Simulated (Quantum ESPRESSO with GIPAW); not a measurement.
# Parts of the ¹⁹F shielding in YF₃

Waimirite-(Y) (YF₃), space group Pnma, No. 62. GIPAW with PBEsol, as programmed for Quantum ESPRESSO, gave the shielding tensors, after the atoms had been relaxed in the given cell. The method adds up four parts: the currents of the core electrons, of the valence electrons as smooth waves, and two corrections for what these waves miss close to the nucleus, one diamagnetic and one paramagnetic.

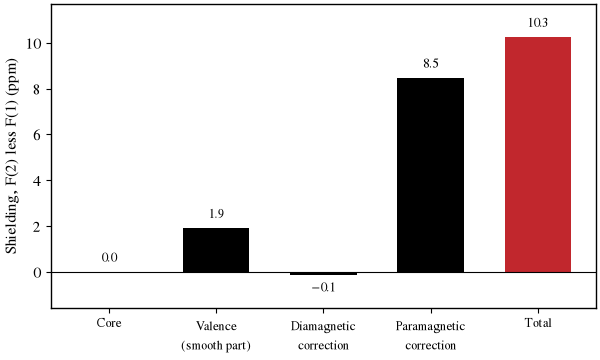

| site | neighbours | core | valence | diamagnetic corr. | paramagnetic corr. | shielding (ppm) |
| --- | --- | --- | --- | --- | --- | --- |
| F(1) | three Y at 2.29 to 2.30 Å | 305.8 | 62.7 | 43.3 | −257.4 | 154.4 |
| F(2) | three Y at 2.28 to 2.54 Å | 305.8 | 64.6 | 43.2 | −248.9 | 164.7 |

F(2) is shielded by 10.3 ppm more than F(1). Most of this, 8.5 ppm, comes from the paramagnetic correction. The core, though it shields strongly, is taken from the free atom and drops out of the difference. The paramagnetic part depends on how easily the field mixes filled with empty states around the atom, which is where neighbours and bonds tell.

Values given without a source come from calculations.

Measured cost of this study's runs, whether or not they are used above (PBEsol, YF3, 16 atoms, k-mesh 2×2×3, cutoff 55 Ry), all on 4 MPI ranks of Arm Neoverse V1, shared host:

| program | run | wall time |
| --- | --- | --- |
| Quantum ESPRESSO | SCF | 44 s |
| Quantum ESPRESSO's gipaw.x | NMR shieldings | 2.5 min |

Each time is that of one step. Some steps read the files of earlier runs, which need not all be listed here.

[This study's Quantum ESPRESSO runs used a patched development version (8.0dev).]
